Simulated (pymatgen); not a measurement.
# Simulated X-ray powder pattern of SbAs

SbAs, trigonal, space group R3m (No. 160); a = 4.065 Å and c = 11.150 Å (computed by DFT). What is shown is a simulation from the crystal structure: X-rays of 0.4592 Å, from 1° to 25°, kinematic theory, the atoms at rest. Lines under 2 % of the strongest are left out.

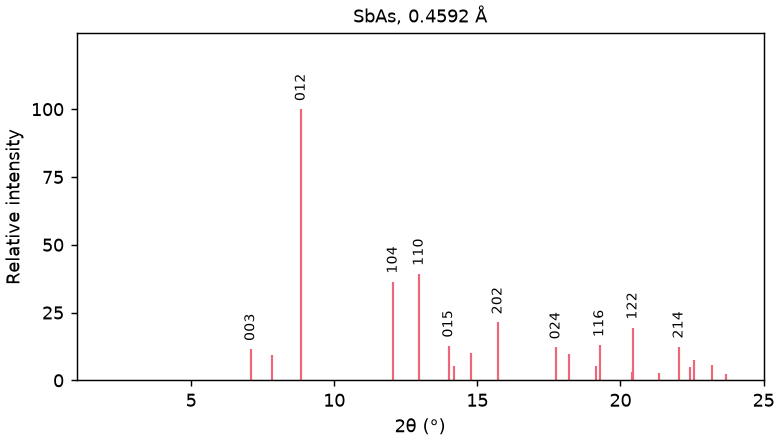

The strongest line is (012) at 2θ = 8.85°, which by Bragg's law belongs to a spacing of 2.977 Å. The next strongest, (110) at 12.97°, reaches 39 % of it. The lines (003) and (006) are orders of reflection by the same planes, stacked along the long c axis. Towards low angles the pattern ends with (003) at 7.08°, from planes 3.717 Å apart.

The run (pymatgen, X-ray powder pattern, SbAs) took 1.3 s on 1 thread of Arm Neoverse V2, shared host.
